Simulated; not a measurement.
# Charge state +1 of V_C in C (Fd-3m), part 2 of 2

Aim: the structure, spin and electronic states of V_C in C (Fd-3m) with charge +1. The model is a cell of 128 host atoms with 1 C taken out.

Plane-wave PAW DFT, PBEsol; relaxation and single points of a defect supercell at fixed charge in a uniform background.

So far: Set-up; Relaxing the atoms, PBEsol.

### Step 3. Levels and charges at this geometry

Level of this step: plane-wave PAW DFT, PBEsol; single point of a charged defect supercell on the structure relaxed with PBEsol; PAW set soft_1.

Defect states can disperse in a cell of this size, so the energy is taken again at a 2×2×2 shifted mesh, on the relaxed structure. This run also reports how far each state near the gap is spread, and the spin density at the nuclei.

The sampling is now a 2×2×2 shifted mesh.

Input file qp1_M3.point/input.yaml:

```yaml
crystal:
  checkpoint: "../qp1_M3.relax.run"
  host: checkpoint
total_charge: 1
basis:
  ecutwfc: 420
  xc_grid: 2
hamiltonian:
  xc: pbesol
  pseudopotentials: { kind: paw, paw: { folder: soft_1 }, xc_functional: pbe }
kpoints:
  mp_grid: { grid: [2, 2, 2], shift: [0.5, 0.5, 0.5] }
magnetization:
  spin_polarized: true
  initial_magnetization: 3
  spin_locking: { lock_magnetization: hard }
scf:
  occupations: { method: fermi_dirac, width: 0.01 }
  max_iter: 100
output:
  forces: true
  eigenvalues: true
  charged_corrections:
    epsilon: 5.87
    static_epsilon: 5.87
    defect_position: [0.5, 0.5, 0.5]
  eigenstates: { localisation: true }
  populations: true
  efg: {}
checkpoint:
  read: "../qp1_M3.relax.run"
  write: "../qp1_M3.point.run"
  compress: false
  write_wavefunctions: false
  write_every: 100000
```

Command:

```
dft run input.yaml --threads 8 --pin off --max-ram 15073MiB --backend cpu --events-out ev --progress --plain --runs-dir out
```

Numbers of over 12 decimals in the logs are rounded to 6 here.

What it wrote:

```text
[...]
Warning: at least one further symmetry operation maps every atom of the structure, as the run holds it, onto an atom to within 2.72e-5 (fractional), and is not used: no operation is sought that the atoms, as the run holds them, miss by more than 2.00e-5, [...]
crystal.checkpoint: the structure is that of <dir>, a `relax` run, at its step 11: its result, under pbesol at a charge of 1 e; 127 atoms read, 0 with a starting moment; crystal.structure_sha256 for this input is
[...]
Crystal: 127 atoms, lattice volume = 718.100 Å³
Basis set: ecut = 420 eV, 14163 PW (Γ), exchange–correlation on 144×144×144 points (8 copies of the dense FFT grid, shifted against one another)
Bands: 382, of which v1, the nominal top of the filled ones, is band 254 counted from 1 (253 counted from 0)
Symmetry: 1 space group operations
[...]
k-points: 4 of 8 (time reversal used)
[...]
Stability of the state it starts from, as read at its close in the collinear treatment: not read negative (Ritz values of 1 − χ₀K, real part plus size of imaginary part, from 0.43 to 1.1, by its mixing steps under no symmetry); [...]
Starting moments: Σ|m| = 3 μB on 127 of 127 sites; this step starts from the density that it was given
[...]
iter 1 solved again at ethr=4.17e-5 eV; its pass at ethr=3.10e-3 eV (dr2=2.11e-1 eV) is discarded
[...]
SCF iter  13: F=-31333.018558 eV  HF=-31333.018558 eV  |F-HF|=5.82e-10  |Δ(HF+E_count)|=   1.23e-9  Δρ=2.41e-7 (↑2.41e-7 ↓1.20e-7)  dr2=8.29e-10  dr2_m=8.66e-11  M=3.000 μB ∫|m|=3.099 μB  ethr=1.97e-11  ⟨swp⟩=12.4  Hψ=14086  notcnv=0
SCF 1 converged in 13 iterations: F = -31333.018558 eV  dr2 = 8.29e-10
[...]
SCF converged after 13 iterations
[...]
Magnetization: 3.0000 μB (255.0000 up, 252.0000 down)
Absolute magnetization: 3.1008 μB (∫|ρ↑−ρ↓|, with the PAW one-centre terms)
[...]
Per-site moments (μB) at R_I (Å): [(0.00666036, 0.633768), (0.00621225, 0.633768), (0.00638653, 0.633859), [... 124 left out ...]
Free energy (F): -31333.018558 eV
[...]
Internal energy: -31333.013441 eV  (E = F + TS)
E sigma→0 (E₀):  -31333.015999 eV
Entropy (-TS):   -0.005116 eV (-0.040 meV/atom)
Fermi energy:    13.652449 (↑ 14.580937, ↓ 12.723961) eV
[...]
--- Forces (eV/Å), atoms counted from 1 ---
  atom   1  C     -0.05976097     0.15835913    -0.06294398
  atom   2  C      0.02219823    -0.13073795     0.02510857
  [... 51 atoms left out ...]
  atom  54  C     -0.09873639    -0.15178073     0.30224287
  [... 6 atoms left out ...]
  atom  61  C      0.03138304     0.04871086    -0.06558135
  [... 15 atoms left out ...]
  atom  77  C     -0.01048844     0.17902178    -0.00932641
  atom  78  C      0.06151228     0.03632810     0.06074347
  atom  79  C     -0.18980560     0.18031663    -0.05662814
  [... 4 atoms left out ...]
  atom  84  C      0.30239611    -0.14704019    -0.09883854
  atom  85  C     -0.07304277    -0.23316050    -0.07033058
  [... 4 atoms left out ...]
  atom  90  C     -0.06827220     0.04660024     0.03584579
  [... 17 atoms left out ...]
  atom 108  C     -0.05496390     0.17819849    -0.18856526
  [... 7 atoms left out ...]
  atom 116  C     -0.10707261     0.15348300    -0.05762320
  [... 11 atoms left out ...]
  max |Σ_I F_I| component: 9.59e-6 eV/Å
--- PAW observables at the nuclei: V_zz in 10²¹ V/m², potentials from the cell's mean, atoms counted from 1 ---
  [... 106 lines on atoms farther from the defect left out ...]
  atom  54  C  V_zz =    +0.759822   η = 0.2338   by run symmetry: allowed
            electrostatic potential = -419.646066 V   contact ρ = 861.009886 e/Å³   contact ρ_s (e/Å³): all electrons +0.951322, valence +1.308095
  [... 12 lines on atoms farther from the defect left out ...]
  atom  61  C  V_zz =    +0.487788   η = 0.2355   by run symmetry: allowed
[...]
atom  77  C  V_zz =    +0.560963   η = 0.4771   by run symmetry: allowed
[...]
atom  78  C  V_zz =    +2.141941   η = 0.0758   by run symmetry: allowed
[...]
atom  79  C  V_zz =    +0.678522   η = 0.0592   by run symmetry: allowed
[...]
atom  84  C  V_zz =    +0.761642   η = 0.2329   by run symmetry: allowed
[...]
atom  85  C  V_zz =    -0.514441   η = 0.1670   by run symmetry: allowed
[...]
atom  90  C  V_zz =    +0.489211   η = 0.2336   by run symmetry: allowed
[...]
atom 108  C  V_zz =    +0.677767   η = 0.0593   by run symmetry: allowed
[...]
atom 116  C  V_zz =    -0.538395   η = 0.3900   by run symmetry: allowed
[...]
--- Charged-cell corrections in eV (Makov–Payne, q = +1.000 e, ε = 5.870) ---
[...]
E_corr1          = +0.395605  (monopole, q²α_M/2εL)
[...]
--- Band table (eV; the first three rows and the last of 8) ---
[...]
[... further k-points left out ...]
--- Löwdin populations: 127 sites ---
  site symbol       q [e]    m [muB]
     0      C      3.9784     0.0101
     1      C      3.9784     0.0093
  [... 51 atoms left out ...]
    53      C      4.0212     0.4767
  [... 6 atoms left out ...]
    60      C      3.9732    -0.0130
  [... 15 atoms left out ...]
    76      C      3.9717     0.0029
    77      C      3.9904     0.1419
    78      C      3.9718     0.0002
  [... 4 atoms left out ...]
    83      C      4.0211     0.4764
    84      C      4.0553     0.6237
  [... 4 atoms left out ...]
    89      C      3.9732    -0.0130
  [... 17 atoms left out ...]
   107      C      3.9719     0.0002
  [... 7 atoms left out ...]
   115      C      3.9726    -0.0104
  [... 11 atoms left out ...]
  spilling = 0.003399 (of n_electrons = 507.000000)
```

Run time: 4.7 min. Hardware: 8 threads of Arm Neoverse N1, shared host; peak memory 9.1 GiB; 31 min of CPU time.

Under PBEsol at a 2×2×2 shifted mesh the largest force component on this structure is 0.30 eV/Å, so it isn't at rest in these settings.

States next to the filling edge at the first k-point, on the run's own zero (eigenstates.tsv). The participation number counts the atoms that a state is spread over, of 127; bands count from 0.

```
spin  band  energy (eV)  occupation  participation  largest share on  share
down   245       11.773        1.00          104.0               C59   0.02
down   246       11.785        1.00           97.1               C65   0.02
down   247       11.986        1.00           18.9               C78   0.15
down   248       11.991        1.00          114.7                C4   0.01
down   249       12.108        1.00          113.2               C54   0.02
down   250       12.445        1.00          120.2               C85   0.02
down   251       12.921        0.00          117.0               C84   0.01
down   252       13.063        0.00          114.5               C78   0.01
down   253       15.300        0.00            6.3               C78   0.37
down   254       15.580        0.00            5.7               C84   0.29
down   255       15.614        0.00            5.7               C85   0.39
  up   249       12.055        1.00          112.1               C10   0.02
  up   250       12.387        1.00          112.4               C85   0.02
  up   251       12.842        1.00          107.9               C84   0.02
  up   252       12.988        1.00          106.6               C78   0.03
  up   253       14.397        1.00            4.9               C85   0.43
  up   254       14.588        0.34            6.5               C54   0.27
  up   255       14.780        0.00            6.3               C78   0.37
  up   256       17.929        0.00          116.9              C126   0.01
  up   257       17.939        0.00          121.8              C126   0.01
  up   258       17.942        0.00          118.8               C43   0.01
  up   259       18.000        0.00          118.2               C74   0.01
```

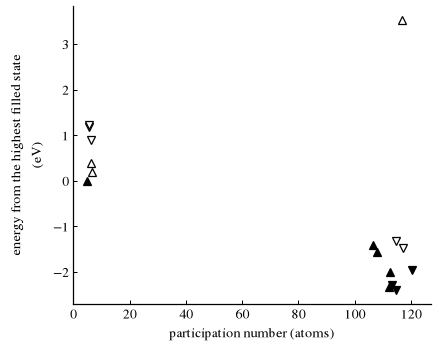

States next to the filling edge at the first k-point: energy against spread. Filled marks are occupied, open marks empty; triangles up and down are the spins.

Valence electrons by atom (Löwdin), nearest atoms first, with the excess over far atoms of the same element, which can also hold differences between inequivalent host sites (the log counts sites from 0):

```
atom  distance from the centre (Å)  electrons  excess
 C78                          1.62      3.990   0.012
 C84                          1.66      4.021   0.043
 C54                          1.66      4.021   0.043
 C85                          1.67      4.055   0.077
C108                          2.47      3.972  -0.007
 C79                          2.47      3.972  -0.007
 C90                          2.49      3.973  -0.005
 C61                          2.49      3.973  -0.005
```

The largest moments in the atoms' spheres: C85 0.27, C54 0.21, C84 0.21, C78 0.07, C87 0.03, C117 0.03 μB.

Contact couplings A = (2/3) μ0 ge μB gN μN ρs / (2S h), for each element's most abundant magnetic isotope:

```
atom  isotope  distance from the centre (Å)  contact spin density (e/Å³)  A (MHz)
 C85      13C                          1.67                         1.12     62.3
 C54      13C                          1.66                        0.951     52.8
 C84      13C                          1.66                        0.950     52.8
 C78      13C                          1.62                        0.479     26.6
 C87      13C                          3.88                        0.185     10.3
C117      13C                          3.88                        0.185     10.3
 C93      13C                          3.88                        0.183     10.2
 C24      13C                          3.89                        0.158      8.8
C113      13C                          3.88                        0.158      8.8
 C89      13C                          3.88                        0.154      8.5
```

From the caveats of place-levels on the PBEsol run of this state at a 2×2×2 shifted mesh, each cut to its opening words:

- charge +1 (3 μB): it parts from the run at its places by a charge that spreads by about 3.3 Å along one vector (1.4 Å or more is wide), by its potential at epsilon 5.87, taken [...]
- charge +1 (3 μB): its alignment with the host at atomic sites is doubtful: the mean over the far sites moves by +0.0595 eV from their farther parts to their nearer, more than [...]
- charge +1 (3 μB): its moments are held at its close (magnetization.spin_locking), by a field of 0.928 eV a Bohr magneton, and its energy and levels are of the state that this [...]

### Step 4. Summary of results

```yaml
charge: +1
total_moment: 3.00 μB, locked in the input
energy_over_the_lowest_state_of_this_charge_uncorrected: 1.61 eV
energy_gained_in_the_first_finished_relaxation_of_this_state_as_set_up: 7.25 eV, from the randomly displaced start
largest_displacement_from_the_ideal_sites: 0.13 Å
atoms_nearest_to_the_centre: C 1.62, C 1.66, C 1.66, C 1.67, C 2.47, C 2.47, C 2.49, C 2.49, C 2.49, C 2.51, C 2.51, C 2.51, C 2.51, C 2.51 Å
correction_by_place_levels_image_charge_and_alignment_pbesol: 0.03 eV
states_at_the_filling_edge: filled in part
```

What this shows: At charge +1 the cell relaxes by 7.25 eV from its start (a figure that depends in part on that start) in its first finished relaxation; after the last one (PBEsol) atoms stand up to 0.13 Å from the ideal sites. place-levels (PBEsol) holds charge +1 at 1 μB (lowest) and 3 μB (1.50 eV over the lowest), and puts (+2/+1) at 0.00 eV (with band filling) and (+1/0) at 0.77 eV above the valence top, with a gap of 4.02 eV. Another run of this charge, with another spin or start, lies 1.61 eV lower under PBEsol at a 2×2×2 shifted mesh, so this is not the ground state. The energy fell by 7.255 eV from the randomly displaced start; against the sites as typed, C85 ends farthest off, by 0.13 Å, once the mean shift is taken out. Under PBEsol at a 2×2×2 shifted mesh, some levels at the filling edge are filled in part, under a smearing of 0.01 eV. Keep in mind: PBEsol makes the gap too small and tends to spread out bound carriers; force components of up to 0.30 eV/Å remain in a run at the final settings.

[Logs are printed without paths, hosts, clocks, repeated set-up lines and the standing remarks that a program may print on its own settings, such as how far it seeks lower states.]

[Hosts, paths, dates, database ids (printed as entryN), source tags and the programs' standing remarks are cut or masked in the printed files.]

[A defect's name tells the site on which it was built; relaxed atoms can leave that site.]

[For some hosts the program warned that the k-mesh of the response run may be too coarse for force constants and the static dielectric constant; such warnings are not shown here.]
